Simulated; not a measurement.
**Run report: Al$_{24}$HBr, geometry relaxation (part 1 of 3)**

- system: Al$_{24}$HBr (slab, 52 atoms in the cell)
- method: DFT PBE, scalar-relativistic, plane waves, PAW, no spin polarisation

The structure derives from an entry of the Crystallography Open Database. The input holds or restrains some coordinates. Forces given for the steps count only the free coordinates. It belongs to a series of runs on one base structure; here: 2 HBr a cell, upright, over a bridge Al-Al site.

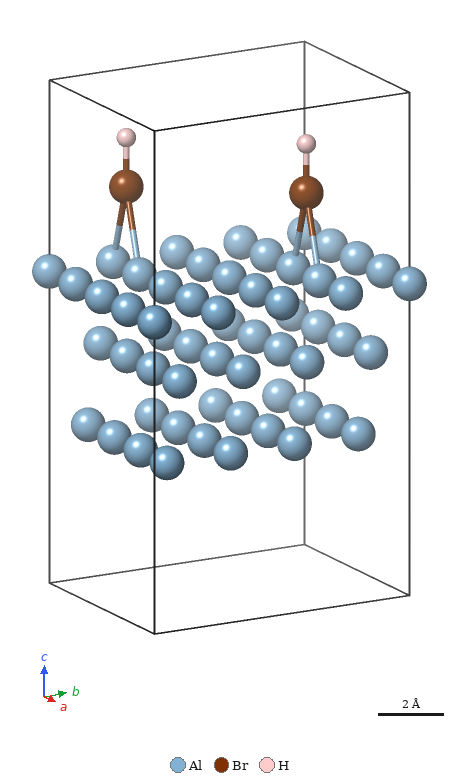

The structure as given in the input (ball-and-stick view of the cell of the calculation, with the vacuum cut short, seen slightly off an axis; bonded neighbours outside the cell are drawn too). An atom can appear more than once, as a periodic image.

**Input**
```yaml
crystal:
  lattice:
    - [11.4286055361, 0.0, 0.0]
    - [-5.714302768, 9.8974627241, 0.0]
    - [0.0, 0.0, 24.1947086725]
  atoms:
    - { symbol: Al, position: [0.1666666667, 0.0833333333, 0.3306508091] }
    - { symbol: Al, position: [0.1666666667, 0.3333333333, 0.3306508091] }
    - { symbol: Al, position: [0.1666666667, 0.5833333333, 0.3306508091] }
    - { symbol: Al, position: [0.1666666667, 0.8333333333, 0.3306508091] }
    - { symbol: Al, position: [0.4166666667, 0.0833333333, 0.3306508091] }
    - { symbol: Al, position: [0.4166666667, 0.3333333333, 0.3306508091] }
    - { symbol: Al, position: [0.4166666667, 0.5833333333, 0.3306508091] }
    - { symbol: Al, position: [0.4166666667, 0.8333333333, 0.3306508091] }
    - { symbol: Al, position: [0.6666666667, 0.0833333333, 0.3306508091] }
    - { symbol: Al, position: [0.6666666667, 0.3333333333, 0.3306508091] }
    - { symbol: Al, position: [0.6666666667, 0.5833333333, 0.3306508091] }
    - { symbol: Al, position: [0.6666666667, 0.8333333333, 0.3306508091] }
    - { symbol: Al, position: [0.9166666667, 0.0833333333, 0.3306508091] }
    - { symbol: Al, position: [0.9166666667, 0.3333333333, 0.3306508091] }
    - { symbol: Al, position: [0.9166666667, 0.5833333333, 0.3306508091] }
    - { symbol: Al, position: [0.9166666667, 0.8333333333, 0.3306508091] }
    - { symbol: Al, position: [0.3333333333, 0.1666666667, 0.426074731] }
    - { symbol: Al, position: [0.3333333333, 0.4166666667, 0.426074731] }
    - { symbol: Al, position: [0.3333333333, 0.6666666667, 0.426074731] }
    - { symbol: Al, position: [0.3333333333, 0.9166666667, 0.426074731] }
    - { symbol: Al, position: [0.5833333333, 0.1666666667, 0.426074731] }
    - { symbol: Al, position: [0.5833333333, 0.4166666667, 0.426074731] }
    - { symbol: Al, position: [0.5833333333, 0.6666666667, 0.426074731] }
    - { symbol: Al, position: [0.5833333333, 0.9166666667, 0.426074731] }
    - { symbol: Al, position: [0.8333333333, 0.1666666667, 0.426074731] }
    - { symbol: Al, position: [0.8333333333, 0.4166666667, 0.426074731] }
    - { symbol: Al, position: [0.8333333333, 0.6666666667, 0.426074731] }
    - { symbol: Al, position: [0.8333333333, 0.9166666667, 0.426074731] }
    - { symbol: Al, position: [0.0833333333, 0.1666666667, 0.426074731] }
    - { symbol: Al, position: [0.0833333333, 0.4166666667, 0.426074731] }
    - { symbol: Al, position: [0.0833333333, 0.6666666667, 0.426074731] }
    - { symbol: Al, position: [0.0833333333, 0.9166666667, 0.426074731] }
    - { symbol: Al, position: [0.5, 0.25, 0.5214405535] }
    - { symbol: Al, position: [0.5, 0.5, 0.5214405535] }
    - { symbol: Al, position: [0.5, 0.75, 0.5214405535] }
    - { symbol: Al, position: [0.5, 0.0, 0.5214405535] }
    - { symbol: Al, position: [0.75, 0.25, 0.5214405535] }
    - { symbol: Al, position: [0.75, 0.5, 0.5214405535] }
    - { symbol: Al, position: [0.75, 0.75, 0.5214405535] }
    - { symbol: Al, position: [0.75, 0.0, 0.5214405535] }
    - { symbol: Al, position: [0.0, 0.25, 0.5214405535] }
    - { symbol: Al, position: [0.0, 0.5, 0.5214405535] }
    - { symbol: Al, position: [0.0, 0.75, 0.5214405535] }
    - { symbol: Al, position: [0.0, 0.0, 0.5214405535] }
    - { symbol: Al, position: [0.25, 0.25, 0.5214405535] }
    - { symbol: Al, position: [0.25, 0.5, 0.5214405535] }
    - { symbol: Al, position: [0.25, 0.75, 0.5214405535] }
    - { symbol: Al, position: [0.25, 0.0, 0.5214405535] }
    - { symbol: Br, position: [0.125, 0.25, 0.6264221854] }
    - { symbol: H, position: [0.125, 0.25, 0.6896178213] }
    - { symbol: Br, position: [0.625, 0.75, 0.6264221854] }
    - { symbol: H, position: [0.625, 0.75, 0.6896178213] }
basis:
  ecutwfc: 420
kpoints:
  mp_grid: { grid: [2, 2, 1] }
hamiltonian:
  xc: pbe
scf:
  occupations: { method: gaussian, width: 0.1 }
output:
  forces: true
  eigenvalues: true
  write_density: true
  write_potential: true
  elf: true
  volumetric_format: npy
relax:
  adjacent_minimum: "off"
  f_tol: 0.04
  max_steps: 100
  constraints: [{ sites: [0, 1, 2, 3, 4, 5, 6, 7, 8, 9, 10, 11, 12, 13, 14, 15] }]
efield:
  axis: 3
  dipole_correction: true
  ramp_width: 0.04
```

Launch command:
```bash
dft run input.yaml --threads 4 --pin off --max-ram 10240MiB --backend cpu --events-out ev --progress --plain --runs-dir out
```

**Log**
```
Engine: dft, x86_64-unknown-linux-gnu
Pseudopotentials: kind: paw
Pseudopotential: Al, paw, valence charge 3, recommended cutoff 420 eV (normal), Al.paw
Pseudopotential: Br, paw, valence charge 7, recommended cutoff 420 eV (normal), Br.paw
Pseudopotential: H, paw, valence charge 1, recommended cutoff 420 eV (normal), H.paw
Functional definition: PBE
  parameter kappa = 0.804
  parameter beta = 0.06672455060314922
  exchange = pbe_x(kappa = kappa, mu = beta*pi^2/3)
  correlation = pbe_c(beta = beta)
Crystal: 52 atoms, lattice volume = 2736.765 Å³
Basis set: ecut = 420 eV, 53451 PW (Γ), exchange–correlation on 160×160×324 points (8 copies of the dense FFT grid, shifted against one another)
Bands: 132, of which v1, the nominal top of the filled ones, is band 80 counted from 1 (79 counted from 0)
Symmetry: 2 space group operations
Space group: P1 (ITA 1), of the structure as read, at distance tolerance 1.4e-4 Å
k-points: 4
Non-local potential: Al, projectors of the file, l = 0: 2, l = 1: 2, l = 2: 1
Non-local potential: Br, projectors of the file, l = 0: 2, l = 1: 2, l = 2: 2
Non-local potential: H, projectors of the file, l = 0: 2, l = 1: 1
PAW form: soft (Blöchl's): semilocal exchange-correlation on the pseudo side does not see the compensation charge
PAW one-centre angular grid: Al, 110 points (default); XC on 64 Gauss nodes
PAW one-centre angular grid: Br, 110 points (default); XC on 64 Gauss nodes
PAW one-centre angular grid: H, 110 points (default); XC on 64 Gauss nodes
Initial density: superposition of atomic densities (neutral atoms: chi_scale 0, normalization atom), corrected by the library's trained network
Initial wavefunctions: pseudopotential atomic-orbital guess
Functional: x = pbe(κ = 0.804, μ = 0.2195149727645171), c = pbe(β = 0.06672455060314922)
SCF iter   1: F=—  HF=-31387.909644 eV  |F-HF|=—  |Δ(HF+E_count)|=         —  Δρ=2.21e-3  dr2=1.47e0  ethr=1.77e-3  p=-0.008 e·Å  D=-5.27e-4 V/Å  ΔV_dip=0.01 eV  dr2_dipole=5.26e-2  V_vac-E_F(+/−)=3.94/3.92 eV  ⟨swp⟩=14.0  Hψ=3906  notcnv=0  defer=6
efield: sawtooth ramp at fractional position 0.9901 (placed from the atoms, in the widest stretch of the axis that holds none; the zero of the levels goes with the place), width 0.0400; the density the first Hamiltonian is built on has a dipole p = -0.008 e·Å; the dipole correction subtracts the counter field D = -5.27e-4 V/Å, which shifts the + side's vacuum level by +0.01 eV against the − side's; the planar-averaged density in the ramp window peaks in size at 7.2e-6 e/Å³
preconditioner: auto → LDOS  [insulator: Δε(μ)=0.258 eV  Ē_g=6.325 eV  σ=0.100 eV  W_gap=0.55  n_scr=234 (ndim 8)  ℏωp=8.9 eV  f_vac=0.565  D(μ)=15.02/eV (n_scr^D=36)  ε∞_Penn≈3.0  β→1.0]
SCF iter   2: F=—  HF=-31387.859592 eV  |F-HF|=—  |Δ(HF+E_count)|=   5.01e-2  Δρ=2.23e-3  dr2=1.01e0  ethr=9.20e-4  p=0.266 e·Å  D=1.76e-2 V/Å  ΔV_dip=-0.42 eV  dr2_dipole=3.02e-4  V_vac-E_F(+/−)=3.45/3.88 eV  ⟨swp⟩=3.5  Hψ=898  notcnv=0  defer=154
SCF iter   3: F=—  HF=-31387.715169 eV  |F-HF|=—  |Δ(HF+E_count)|=   1.44e-1  Δρ=3.40e-4  dr2=7.56e-3  ethr=6.33e-4  p=0.224 e·Å  D=1.48e-2 V/Å  ΔV_dip=-0.36 eV  dr2_dipole=6.64e-6  V_vac-E_F(+/−)=3.56/3.92 eV  ⟨swp⟩=2.0  Hψ=606  notcnv=0  defer=154
SCF iter   4: F=—  HF=-31387.714860 eV  |F-HF|=—  |Δ(HF+E_count)|=   3.10e-4  Δρ=1.01e-4  dr2=2.57e-3  ethr=4.73e-6  p=0.252 e·Å  D=1.67e-2 V/Å  ΔV_dip=-0.40 eV  dr2_dipole=3.61e-4  V_vac-E_F(+/−)=3.50/3.91 eV  ⟨swp⟩=2.0  Hψ=852  notcnv=0  defer=134
SCF iter   5: F=—  HF=-31387.714703 eV  |F-HF|=—  |Δ(HF+E_count)|=   1.57e-4  Δρ=3.16e-5  dr2=1.48e-4  ethr=1.61e-6  p=0.257 e·Å  D=1.70e-2 V/Å  ΔV_dip=-0.41 eV  dr2_dipole=2.76e-5  V_vac-E_F(+/−)=3.50/3.91 eV  ⟨swp⟩=2.0  Hψ=541  notcnv=0  defer=134
SCF iter   6: F=-31387.714752 eV  HF=-31387.714750 eV  |F-HF|=2.03e-6  |Δ(HF+E_count)|=   4.67e-5  Δρ=1.11e-5  dr2=7.90e-6  ethr=2.50e-8  p=0.256 e·Å  D=1.69e-2 V/Å  ΔV_dip=-0.41 eV  dr2_dipole=2.50e-7  V_vac-E_F(+/−)=3.50/3.91 eV  ⟨swp⟩=83.0  Hψ=8254  notcnv=0
SCF 1 converged in 6 iterations: F = -31387.714752 eV  dr2 = 7.90e-6
  greatest PAW one-centre occupation: 0.922 electrons in one spin orbital (limit 2), on the Br atom at site 50 (counted from 0), in its partial waves of l = 0
relax step   1: F+E_penalty+E_count = -31387.71475173 eV  Δ(F+E_penalty+E_count) = +0.000e0 eV  max|allowed force component| = 1.547e0 eV/Å  Δτ_max = 0.0000 Å  (6 SCF iters, dr2 threshold 4.00e-5 eV, accepted)
Initial density: handed on by an earlier stage of this run
Initial wavefunctions: those handed on with the density
iter 1 solved again at ethr=1.19e-4 eV; its pass at ethr=3.10e-3 eV (dr2=1.91e-1 eV) is discarded
SCF iter   1: F=—  HF=-31388.185230 eV  |F-HF|=—  |Δ(HF+E_count)|=         —  Δρ=3.72e-3  dr2=1.93e-1  ethr=1.19e-4  p=0.256 e·Å  D=1.69e-2 V/Å  ΔV_dip=-0.41 eV  dr2_dipole=2.80e-3  V_vac-E_F(+/−)=3.51/3.92 eV  ⟨swp⟩=2.0  Hψ=2444  notcnv=0  defer=126
efield: sawtooth ramp at fractional position 0.9901 (handed on by an earlier solve), width 0.0400; the density the first Hamiltonian is built on has a dipole p = 0.256 e·Å; the dipole correction subtracts the counter field D = 1.69e-2 V/Å, which shifts the + side's vacuum level by -0.41 eV against the − side's; the planar-averaged density in the ramp window peaks in size at 1.3e-7 e/Å³
preconditioner: auto → LDOS  [insulator: Δε(μ)=0.205 eV  Ē_g=6.311 eV  σ=0.100 eV  W_gap=0.53  n_scr=234 (ndim 8)  ℏωp=8.9 eV  f_vac=0.568  D(μ)=15.04/eV (n_scr^D=36)  ε∞_Penn≈3.0  β→1.0]
SCF iter   2: F=—  HF=-31388.147590 eV  |F-HF|=—  |Δ(HF+E_count)|=   3.76e-2  Δρ=8.63e-4  dr2=3.54e-2  ethr=1.19e-4  p=0.248 e·Å  D=1.64e-2 V/Å  ΔV_dip=-0.40 eV  dr2_dipole=2.75e-4  V_vac-E_F(+/−)=3.51/3.91 eV  ⟨swp⟩=2.2  Hψ=676  notcnv=0  defer=126
SCF iter   3: F=—  HF=-31388.140180 eV  |F-HF|=—  |Δ(HF+E_count)|=   7.41e-3  Δρ=3.39e-4  dr2=8.25e-3  ethr=2.21e-5  p=0.282 e·Å  D=1.86e-2 V/Å  ΔV_dip=-0.45 eV  dr2_dipole=1.45e-4  V_vac-E_F(+/−)=3.46/3.91 eV  ⟨swp⟩=3.0  Hψ=867  notcnv=0  defer=125
SCF iter   4: F=—  HF=-31388.138427 eV  |F-HF|=—  |Δ(HF+E_count)|=   1.75e-3  Δρ=6.30e-5  dr2=2.63e-4  ethr=5.16e-6  p=0.278 e·Å  D=1.84e-2 V/Å  ΔV_dip=-0.44 eV  dr2_dipole=1.07e-5  V_vac-E_F(+/−)=3.47/3.91 eV  ⟨swp⟩=2.2  Hψ=695  notcnv=0  defer=125
SCF iter   5: F=-31388.138368 eV  HF=-31388.138411 eV  |F-HF|=4.38e-5  |Δ(HF+E_count)|=   1.53e-5  Δρ=2.25e-5  dr2=6.48e-5  ethr=6.25e-8  p=0.278 e·Å  D=1.84e-2 V/Å  ΔV_dip=-0.44 eV  dr2_dipole=1.40e-6  V_vac-E_F(+/−)=3.46/3.91 eV  ⟨swp⟩=39.5  Hψ=7427  notcnv=0
SCF 2 converged in 5 iterations: F = -31388.138368 eV  dr2 = 6.48e-5
[... from here on the iterations of each SCF are left out, up to the last one ...]
relax step   2: F+E_penalty+E_count = -31388.13836753 eV  Δ(F+E_penalty+E_count) = -4.236e-1 eV  max|allowed force component| = 9.326e-1 eV/Å  Δτ_max = 0.1945 Å  (5 SCF iters, dr2 threshold 1.00e-4 eV, accepted)
efield: sawtooth ramp at fractional position 0.9901 (handed on by an earlier solve), width 0.0400; the density the first Hamiltonian is built on has a dipole p = 0.278 e·Å; the dipole correction subtracts the counter field D = 1.84e-2 V/Å, which shifts the + side's vacuum level by -0.44 eV against the − side's; the planar-averaged density in the ramp window peaks in size at 1.3e-7 e/Å³
preconditioner: auto → LDOS  [insulator: Δε(μ)=0.211 eV  Ē_g=6.319 eV  σ=0.100 eV  W_gap=0.52  n_scr=234 (ndim 8)  ℏωp=8.9 eV  f_vac=0.565  D(μ)=15.14/eV (n_scr^D=36)  ε∞_Penn≈3.0  β→1.0]
SCF 3 converged in 5 iterations: F = -31388.283407 eV  dr2 = 1.81e-5
relax step   3: F+E_penalty+E_count = -31388.28340742 eV  Δ(F+E_penalty+E_count) = -1.450e-1 eV  max|allowed force component| = 1.160e0 eV/Å  Δτ_max = 0.1946 Å  (5 SCF iters, dr2 threshold 5.44e-5 eV, accepted)
efield: sawtooth ramp at fractional position 0.9901 (handed on by an earlier solve), width 0.0400; the density the first Hamiltonian is built on has a dipole p = 0.317 e·Å; the dipole correction subtracts the counter field D = 2.09e-2 V/Å, which shifts the + side's vacuum level by -0.51 eV against the − side's; the planar-averaged density in the ramp window peaks in size at 1.6e-7 e/Å³
preconditioner: auto → LDOS  [insulator: Δε(μ)=0.223 eV  Ē_g=6.288 eV  σ=0.100 eV  W_gap=0.55  n_scr=234 (ndim 8)  ℏωp=8.9 eV  f_vac=0.563  D(μ)=15.25/eV (n_scr^D=36)  ε∞_Penn≈3.0  β→1.0]
SCF 4 converged in 5 iterations: F = -31388.432662 eV  dr2 = 1.36e-5
relax step   4: F+E_penalty+E_count = -31388.43266232 eV  Δ(F+E_penalty+E_count) = -1.493e-1 eV  max|allowed force component| = 2.393e-1 eV/Å  Δτ_max = 0.1980 Å  (5 SCF iters, dr2 threshold 1.00e-4 eV, accepted)
efield: sawtooth ramp at fractional position 0.9901 (handed on by an earlier solve), width 0.0400; the density the first Hamiltonian is built on has a dipole p = 0.283 e·Å; the dipole correction subtracts the counter field D = 1.87e-2 V/Å, which shifts the + side's vacuum level by -0.45 eV against the − side's; the planar-averaged density in the ramp window peaks in size at 2.5e-7 e/Å³
preconditioner: auto → LDOS  [insulator: Δε(μ)=0.232 eV  Ē_g=6.279 eV  σ=0.100 eV  W_gap=0.58  n_scr=234 (ndim 8)  ℏωp=8.9 eV  f_vac=0.560  D(μ)=15.39/eV (n_scr^D=48)  ε∞_Penn≈3.0  β→1.0]
SCF 5 converged in 8 iterations: F = -31388.498048 eV  dr2 = 1.89e-8
relax step   5: F+E_penalty+E_count = -31388.49804759 eV  Δ(F+E_penalty+E_count) = -6.539e-2 eV  max|allowed force component| = 1.910e-1 eV/Å  Δτ_max = 0.2000 Å  (8 SCF iters, dr2 threshold 3.58e-6 eV, accepted)
efield: sawtooth ramp at fractional position 0.9901 (handed on by an earlier solve), width 0.0400; the density the first Hamiltonian is built on has a dipole p = 0.274 e·Å; the dipole correction subtracts the counter field D = 1.81e-2 V/Å, which shifts the + side's vacuum level by -0.44 eV against the − side's; the planar-averaged density in the ramp window peaks in size at 8.3e-8 e/Å³
preconditioner: auto → LDOS  [insulator: Δε(μ)=0.245 eV  Ē_g=6.274 eV  σ=0.100 eV  W_gap=0.63  n_scr=234 (ndim 8)  ℏωp=8.9 eV  f_vac=0.558  D(μ)=15.51/eV (n_scr^D=48)  ε∞_Penn≈3.0  β→1.0]
SCF 6 converged in 8 iterations: F = -31388.526807 eV  dr2 = 1.90e-8
relax step   6: F+E_penalty+E_count = -31388.52680658 eV  Δ(F+E_penalty+E_count) = -2.876e-2 eV  max|allowed force component| = 6.150e-2 eV/Å  Δτ_max = 0.2000 Å  (8 SCF iters, dr2 threshold 2.28e-6 eV, accepted)
SCF iter   1: F=—  HF=-31388.567786 eV  |F-HF|=—  |Δ(HF+E_count)|=         —  Δρ=3.39e-3  dr2=1.64e-1  ethr=1.09e-3  p=0.270 e·Å  D=1.78e-2 V/Å  ΔV_dip=-0.43 eV  dr2_dipole=4.79e-4  V_vac-E_F(+/−)=3.46/3.89 eV  ⟨swp⟩=5.0  Hψ=1720  notcnv=0  defer=86
efield: sawtooth ramp at fractional position 0.9901 (handed on by an earlier solve), width 0.0400; the density the first Hamiltonian is built on has a dipole p = 0.270 e·Å; the dipole correction subtracts the counter field D = 1.78e-2 V/Å, which shifts the + side's vacuum level by -0.43 eV against the − side's; the planar-averaged density in the ramp window peaks in size at 2.4e-7 e/Å³
preconditioner: auto → LDOS  [insulator: Δε(μ)=0.245 eV  Ē_g=6.275 eV  σ=0.100 eV  W_gap=0.63  n_scr=234 (ndim 8)  ℏωp=8.9 eV  f_vac=0.556  D(μ)=15.53/eV (n_scr^D=48)  ε∞_Penn≈3.0  β→1.0]
SCF iter   2: F=—  HF=-31388.559797 eV  |F-HF|=—  |Δ(HF+E_count)|=   7.99e-3  Δρ=1.29e-3  dr2=9.00e-2  ethr=1.03e-4  p=0.185 e·Å  D=1.22e-2 V/Å  ΔV_dip=-0.30 eV  dr2_dipole=9.24e-4  V_vac-E_F(+/−)=3.60/3.89 eV  ⟨swp⟩=3.0  Hψ=961  notcnv=0  defer=91
SCF iter   3: F=—  HF=-31388.535700 eV  |F-HF|=—  |Δ(HF+E_count)|=   2.41e-2  Δρ=4.45e-4  dr2=9.06e-3  ethr=5.63e-5  p=0.284 e·Å  D=1.88e-2 V/Å  ΔV_dip=-0.45 eV  dr2_dipole=2.08e-4  V_vac-E_F(+/−)=3.44/3.89 eV  ⟨swp⟩=3.0  Hψ=725  notcnv=0  defer=91
SCF iter   4: F=—  HF=-31388.533002 eV  |F-HF|=—  |Δ(HF+E_count)|=   2.70e-3  Δρ=6.33e-5  dr2=1.46e-4  ethr=5.66e-6  p=0.267 e·Å  D=1.77e-2 V/Å  ΔV_dip=-0.43 eV  dr2_dipole=5.42e-7  V_vac-E_F(+/−)=3.46/3.89 eV  ⟨swp⟩=3.0  Hψ=687  notcnv=0  defer=91
SCF iter   5: F=—  HF=-31388.532987 eV  |F-HF|=—  |Δ(HF+E_count)|=   1.51e-5  Δρ=1.44e-5  dr2=1.47e-5  ethr=9.14e-8  p=0.267 e·Å  D=1.77e-2 V/Å  ΔV_dip=-0.43 eV  dr2_dipole=5.72e-7  V_vac-E_F(+/−)=3.46/3.89 eV  ⟨swp⟩=3.0  Hψ=825  notcnv=0  defer=91
SCF iter   6: F=—  HF=-31388.532908 eV  |F-HF|=—  |Δ(HF+E_count)|=   7.86e-5  Δρ=4.21e-6  dr2=1.19e-6  ethr=9.21e-9  p=0.267 e·Å  D=1.76e-2 V/Å  ΔV_dip=-0.43 eV  dr2_dipole=7.76e-9  V_vac-E_F(+/−)=3.46/3.89 eV  ⟨swp⟩=2.0  Hψ=859  notcnv=0  defer=88
SCF iter   7: F=—  HF=-31388.532908 eV  |F-HF|=—  |Δ(HF+E_count)|=   4.09e-7  Δρ=1.30e-6  dr2=1.31e-7  ethr=7.42e-10  p=0.267 e·Å  D=1.76e-2 V/Å  ΔV_dip=-0.43 eV  dr2_dipole=1.80e-8  V_vac-E_F(+/−)=3.46/3.89 eV  ⟨swp⟩=3.0  Hψ=697  notcnv=0  defer=88
SCF iter   8: F=-31388.532909 eV  HF=-31388.532908 eV  |F-HF|=2.05e-8  |Δ(HF+E_count)|=   7.68e-8  Δρ=4.79e-7  dr2=1.80e-8  ethr=6.25e-11  p=0.266 e·Å  D=1.76e-2 V/Å  ΔV_dip=-0.43 eV  dr2_dipole=4.31e-10  V_vac-E_F(+/−)=3.46/3.89 eV  ⟨swp⟩=29.5  Hψ=5747  notcnv=0
SCF 7 converged in 8 iterations: F = -31388.532909 eV  dr2 = 1.80e-8
relax step   7: F+E_penalty+E_count = -31388.53290850 eV  Δ(F+E_penalty+E_count) = -6.102e-3 eV  max|allowed force component| = 3.019e-2 eV/Å  Δτ_max = 0.1774 Å  (8 SCF iters, accepted)
```

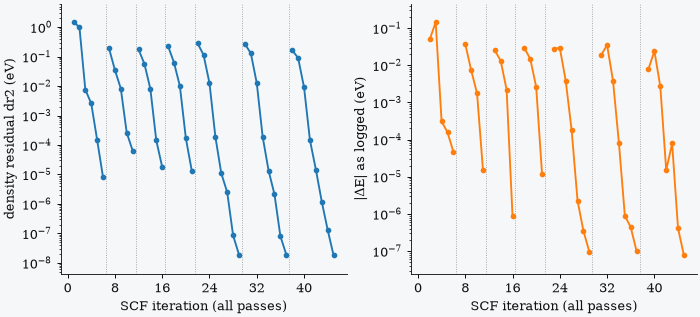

Convergence of the self-consistent field: density residual dr2 and size of the energy change against the SCF iteration. The dotted lines part the SCF passes of the relaxation: geometry steps, rejected trials and re-solves on a re-selected basis. The 7 passes take 5 to 8 iterations each, 45 in all.

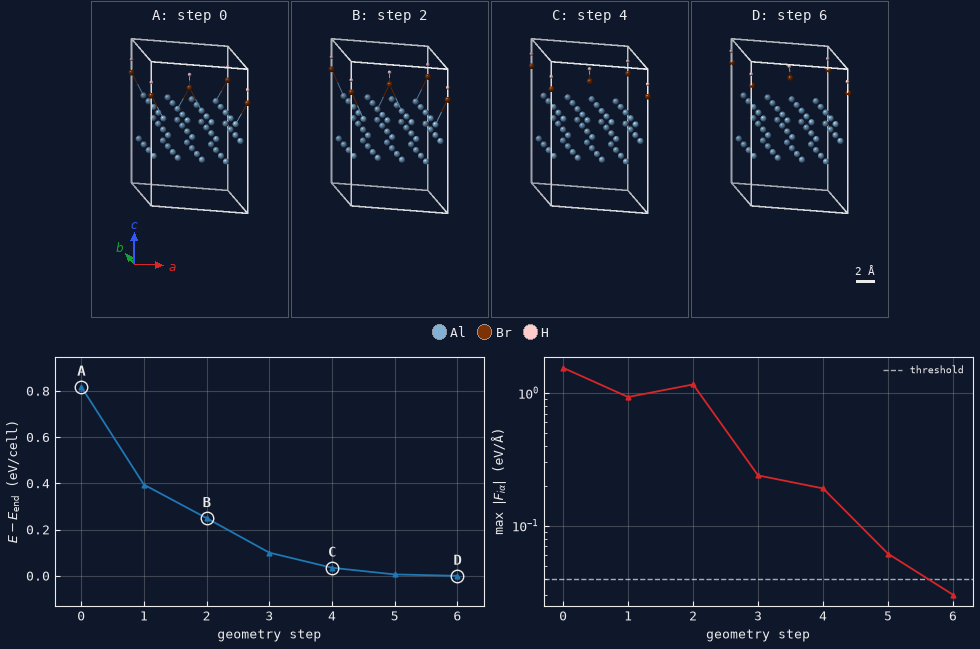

Frames of the restrained relaxation (ball-and-stick view of the cell of the calculation, with the vacuum cut short (origin shifted), seen slightly off an axis) above the curves, on which the letters mark them (the first geometry is step 0 here and step 1 in the log).

Time and hardware: the PBE relaxation behind this (52 atoms in its input) took 11 min (wall time) on 4 threads of Intel Xeon at 2.5 GHz (Skylake/Cascade Lake), with a peak memory of 7.4 GiB. The host was shared, and the program was a development build.
